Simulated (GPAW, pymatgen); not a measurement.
# The cell of Si by three functionals, against the measured one

Silicon in the cubic space group Fd3̄m; a = 5.431 Å, as measured (doi:10.1107/S0021889875010965). The cell and the atoms were relaxed at zero pressure with three functionals in GPAW.

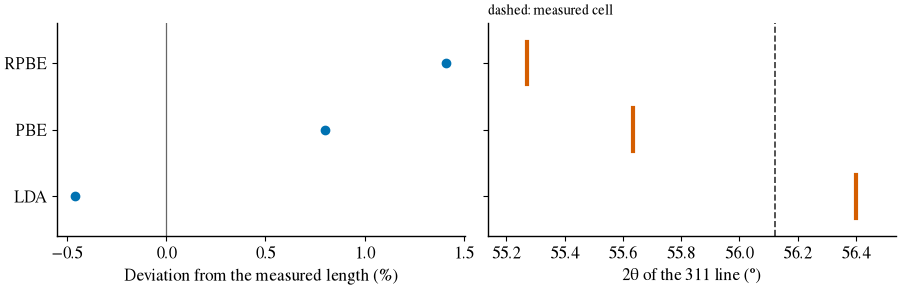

The volume deviates by −1.4 % with LDA, the smallest cell, to +4.3 % with RPBE, the largest. In a powder pattern that matters: with Cu Kα₁ radiation (1.5406 Å) the (311) line stands at 56.12° for the measured cell and between 55.27° and 56.40° for the computed ones, a smaller cell giving the larger angle. The computed cells leave out thermal expansion and zero-point motion, which usually make a real cell slightly larger; it was measured at 298.15 K.

| functional | a (Å) | volume (%) |
| --- | --- | --- |
| measured | 5.431 |  |
| LDA | 5.406 | −1.4 |
| PBE | 5.474 | +2.4 |
| RPBE | 5.508 | +4.3 |

Run times and hardware (Si), on shared hosts:

| program | run | level | atoms | k-mesh | cutoff | hardware | wall time |
| --- | --- | --- | --- | --- | --- | --- | --- |
| pymatgen | X-ray powder pattern | – | – | – | – | 4 threads of Arm Neoverse V2 | 1.7 s |
| GPAW | relaxation | LDA | 2 | 11×11×11 | 700 eV | 4 MPI ranks of Arm Neoverse V2 | 9.8 s |
| GPAW | relaxation | PBE | 2 | 11×11×11 | 700 eV | 4 MPI ranks of Arm Neoverse V2 | 11 s |
| GPAW | relaxation | RPBE | 2 | 11×11×11 | 700 eV | 4 MPI ranks of Arm Neoverse V2 | 15 s |
